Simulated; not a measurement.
# Single-point calculation of BN

- system: BN (P1, 4 atoms in the cell)
- method: DFT PBEsol, scalar-relativistic, plane waves, PAW, PAW set soft_1, no spin polarisation

The structure derives from a Materials Project entry. Figures and captions count atoms from 1; the log counts them from 0 in places.

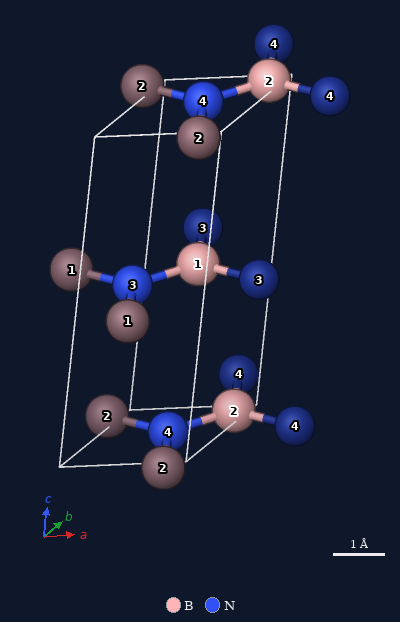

Figure 1. The structure (ball-and-stick view of the cell of the calculation, set on other vectors, seen at an oblique angle; neighbours outside the cell are drawn fainter; atoms are numbered from 1 in the order of the input). Near neighbours in the crystal (not all of them lie inside the picture): B has 3 N at 1.44 to 1.45 Å; N has 3 B at 1.44 to 1.45 Å.

### Input
```yaml
crystal:
  lattice:
    - [1.2518292464, -2.1682318572, 0.0]
    - [2.5036584929, 0.0, 0.0]
    - [1.2518292464, -0.7227439524, 6.9928550799]
  atoms:
    - { symbol: B, position: [0.7235809684, 0.4001123139, 0.4994183844] }
    - { symbol: B, position: [-0.2231995619, 0.1002690926, 0.999437396] }
    - { symbol: "N", position: [1.0566091804, 0.7336818654, 0.4992121969] }
    - { symbol: "N", position: [0.110576413, 0.4335037281, 0.9992310227] }
basis:
  ecutwfc: 520.0
kpoints:
  mp_grid: { grid: [12, 12, 10] }
hamiltonian:
  xc: pbesol
  pseudopotentials: { kind: paw, paw: { folder: soft_1 } }
scf:
  occupations: { method: gaussian, width: 0.05 }
output:
  forces: true
  stress: true
  eigenvalues: true
  write_density: true
  write_potential: true
  elf: true
  volumetric_format: npy
```

Run as:
```bash
dft run input.yaml --threads 1 --pin off --max-ram 2048MiB --backend cpu --events-out ev --progress --plain --runs-dir out
```

### The program's output
```
Warning: [file] the record states the generating functional pbe (its physics header spells it `PBE`), which answers neither for hamiltonian.xc's functional nor for the pbesol family's — results may be inconsistent (PPs are generated against a specific XC)
Warning: [file] the record states the generating functional pbe (its physics header spells it `PBE`), which answers neither for hamiltonian.xc's functional nor for the pbesol family's — results may be inconsistent (PPs are generated against a specific XC)
Engine: dft, aarch64-unknown-linux-gnu
Pseudopotentials: kind: paw
Pseudopotential: B, paw, valence charge 3, recommended cutoff 420 eV (normal), [file]
Pseudopotential: N, paw, valence charge 5, recommended cutoff 420 eV (normal), [file]
Functional definition: PBEsol
  exchange = pbesol_x
  correlation = pbesol_c
Crystal: 4 atoms, lattice volume = 37.961 Å³
Basis set: ecut = 520 eV, 1029 PW (Γ), exchange–correlation on 40×40×108 points (8 copies of the dense FFT grid, shifted against one another)
Bands: 12, of which v1, the nominal top of the filled ones, is band 8 counted from 1 (7 counted from 0)
Symmetry: 1 space group operations
Space group: P1 (ITA 1), of the structure as read, at distance tolerance 3.4e-5 Å
k-points: 724 of 1440 (time reversal used)
Non-local potential: B, projectors of the file, l = 0: 2, l = 1: 2, l = 2: 1
Non-local potential: N, projectors of the file, l = 0: 2, l = 1: 2, l = 2: 1
PAW form: soft (Blöchl's): semilocal exchange-correlation on the pseudo side does not see the compensation charge
PAW frozen core: B, regenerated for the run's functional, and the local potential with it (the file was generated under x = pbe(κ = 0.804, μ = 0.2195149727645171), c = pbe(β = 0.06672455060314922))
PAW frozen core: N, regenerated for the run's functional, and the local potential with it (the file was generated under x = pbe(κ = 0.804, μ = 0.2195149727645171), c = pbe(β = 0.06672455060314922))
PAW one-centre angular grid: B, 110 points (default); XC on 64 Gauss nodes
PAW one-centre angular grid: N, 110 points (default); XC on 64 Gauss nodes
Initial density: superposition of atomic densities (chi_scale 0.1, normalization cell, long waves kept (reshape's long-wave potential 0.01 eV rms))
Initial wavefunctions: pseudopotential atomic-orbital guess
Functional: x = pbesol(κ = 0.804, μ = 0.12345679012345678), c = pbesol(β = 0.046)
SCF iter   1: F=—  HF=-1070.150592 eV  |F-HF|=—  |Δ(HF+E_count)|=         —  Δρ=1.38e-1  dr2=7.20e0  ethr=3.10e-3  ⟨swp⟩=6.0  Hψ=53401  notcnv=0
preconditioner: auto → none  [insulator: Δε(μ)=5.258 eV  Ē_g=16.921 eV  σ=0.050 eV  W_gap=1.00  n_scr=4 (ndim 8)  ℏωp=24.1 eV  f_vac=0.000  D(μ)=0.00/eV (n_scr^D=0)  ε∞_Penn≈3.0]
SCF iter   2: F=—  HF=-1067.828538 eV  |F-HF|=—  |Δ(HF+E_count)|=    2.32e0  Δρ=6.71e-2  dr2=9.20e-1  ethr=3.10e-3  ⟨swp⟩=3.2  Hψ=26406  notcnv=0
SCF iter   3: F=—  HF=-1067.580659 eV  |F-HF|=—  |Δ(HF+E_count)|=   2.48e-1  Δρ=2.19e-2  dr2=1.04e-1  ethr=3.10e-3  ⟨swp⟩=2.4  Hψ=19972  notcnv=0
SCF iter   4: F=—  HF=-1067.562791 eV  |F-HF|=—  |Δ(HF+E_count)|=   1.79e-2  Δρ=7.93e-3  dr2=1.34e-2  ethr=6.50e-4  ⟨swp⟩=2.0  Hψ=14088  notcnv=0
SCF iter   5: F=—  HF=-1067.561346 eV  |F-HF|=—  |Δ(HF+E_count)|=   1.45e-3  Δρ=1.11e-3  dr2=2.36e-4  ethr=8.36e-5  ⟨swp⟩=2.8  Hψ=15248  notcnv=0
SCF iter   6: F=—  HF=-1067.561377 eV  |F-HF|=—  |Δ(HF+E_count)|=   3.19e-5  Δρ=1.52e-4  dr2=1.11e-5  ethr=1.47e-6  ⟨swp⟩=2.3  Hψ=14564  notcnv=0
SCF iter   7: F=—  HF=-1067.561379 eV  |F-HF|=—  |Δ(HF+E_count)|=   1.42e-6  Δρ=3.82e-5  dr2=6.68e-7  ethr=6.93e-8  ⟨swp⟩=2.3  Hψ=12127  notcnv=0
SCF iter   8: F=-1067.561379 eV  HF=-1067.561379 eV  |F-HF|=3.00e-8  |Δ(HF+E_count)|=   3.34e-8  Δρ=1.62e-5  dr2=6.28e-8  ethr=6.25e-10  ⟨swp⟩=10.7  Hψ=73519  notcnv=0
SCF 1 converged in 8 iterations: F = -1067.561379 eV  dr2 = 6.28e-8
  greatest PAW one-centre occupation: 0.798 electrons in one spin orbital (limit 2), on the N atom at site 3 (counted from 0), in its partial waves of l = 0
```

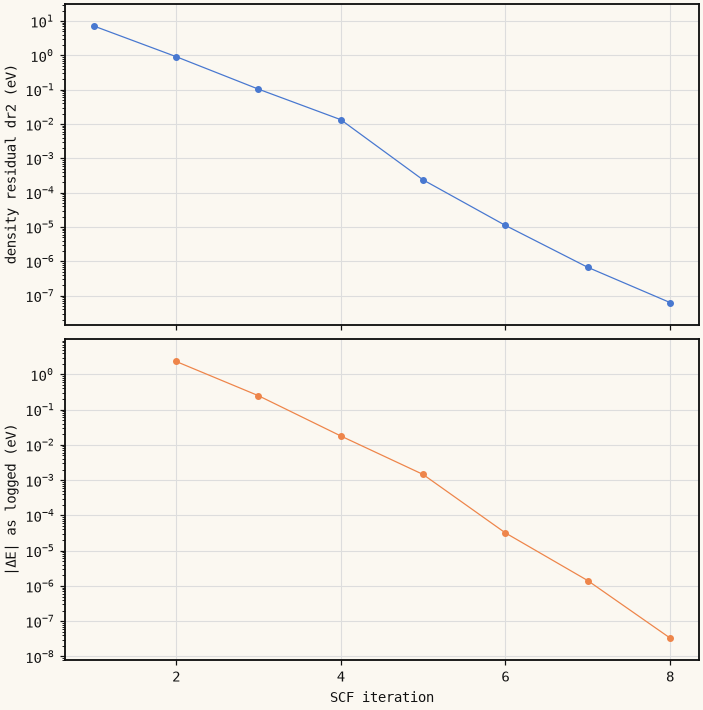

Figure 2. Convergence of the self-consistent field: density residual dr2 and size of the energy change against the SCF iteration. The residual falls at every step.

```
SCF converged after 8 iterations
Free energy (F): -1067.561379 eV
Harris-Foulkes:  -1067.561379 eV  (|F-HF|=3.00e-8)
Internal energy: -1067.561379 eV  (E = F + TS)
E sigma→0 (E₀):  -1067.561379 eV
Fermi energy:    6.199499 eV
--- Per-component energies (eV) ---
  E_band       = -47.730266
  E_kinetic    = 361.456536
  E_local      = -711.625360  (includes V_loc(G=0)·N_el)
  E_nonlocal   = 86.745047
  E_hartree    = 244.442413
  E_xc         = -181.933881
  E_vxc        = -225.387330  (∫ρ·V_xc dr)
  E_paw        = -398.296570  (= ΣΔE_a)
  E_vpaw       = -47.805167  (= ΣTr[D̂ρ^β])
  E_aug_tail   = -0.000065  (compensation charges beyond the density's cutoff)
  E_ewald      = -468.435119
  E_core_change = 0.085619  (= ΣΔE_core)
  E_smearing   = -0.000000  (= −TS)
  E_closure    = -0.000000  (closes the sum)
  Σ components = -1067.561379   (vs F -1067.561379, Δ=0.00e0)
--- Forces (eV/Å), atoms counted from 1 ---
  atom   1  B     -0.00253692     0.02731276    -0.04647638
  atom   2  B      0.00121562    -0.03341617     0.00182447
  atom   3  N      0.00193945    -0.01002886     0.00586300
  atom   4  N     -0.00061829     0.01613398     0.03875498
  max |Σ_I F_I| component: 3.39e-5 eV/Å
--- Stress (GPa, compression-positive) ---
       -0.145426       0.015060      -0.082199
        0.015060      -0.282026      -0.368909
       -0.082199      -0.368909       0.773602
  P = ⅓ Tr σ = 0.1154 GPa (1.154 kbar)
--- Band table (eV; the first three rows and the last of 724) ---
  k-point 0: bands = ["-13.5848", "-13.3817", "-1.9453", "-0.2690", "2.8119", "2.8313", "2.8348", "2.8534", "8.8990", "13.6409", "15.6894", "15.6981"]
  k-point 1: bands = ["-13.5801", "-13.3868", "-1.9113", "-0.3204", "2.8119", "2.8295", "2.8366", "2.8533", "9.0007", "13.4690", "15.6857", "15.6985"]
  k-point 2: bands = ["-13.5664", "-13.4017", "-1.8112", "-0.4653", "2.8119", "2.8269", "2.8392", "2.8533", "9.2949", "13.0186", "15.6778", "15.7001"]
  k-point 723: bands = ["-10.4016", "-10.3340", "-4.8202", "-4.7027", "0.0018", "0.0285", "2.9118", "3.4890", "8.3093", "9.5265", "13.5956", "14.0690"]
```

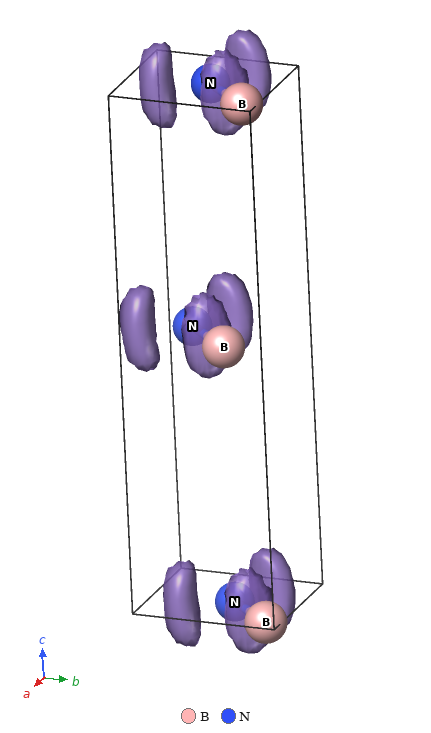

Figure 3. Isosurface of the ELF at 0.85 (purple), seen slightly off an axis. Only the valence region is drawn (cores and ρ < 0.01 e/Å³ removed). Sticks mark near contacts. The outline is the cell set on symmetry axes. Along the contacts the grid gives the following. B–N (1.44 Å): the ELF peaks at about 0.95 between the atoms, which marks a polar covalent bond. Core electrons are frozen (PAW), so the fields are smoothed inside the atomic spheres.

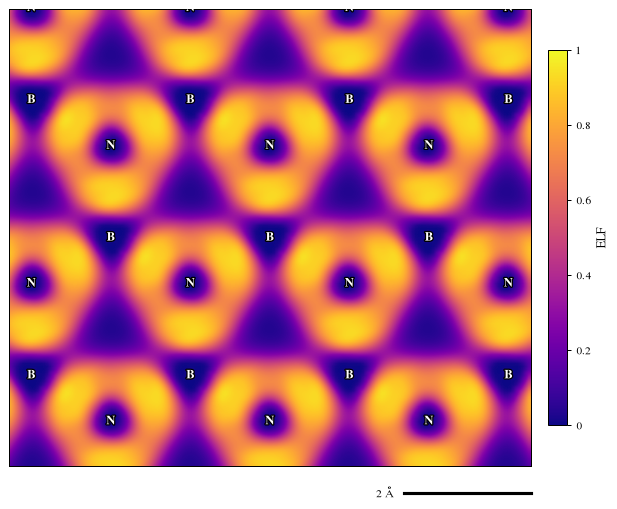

Figure 4. ELF on the (001) plane of the conventional cell. The section cuts through B and N sites.

### Key numbers

| quantity | value |
| --- | --- |
| outcome | converged |
| space group (tolerance 0.01 Å) | P1 (1) |
| electrons treated | 16 |
| free energy | −1067.5614 eV |
| Fermi energy | 6.199 eV |
| gap on the k-point mesh | 3.70 eV |
| pressure | 0.12 GPa |
| largest force (length of the vector) | 0.054 eV/Å |
| hardware | 1 thread of Arm Neoverse N1, 98 GiB of memory available, shared host |
| wall time | 2.2 min |
| peak memory | 0.74 GiB |

### Notes

The program warns: the PAW datasets were made with another functional.
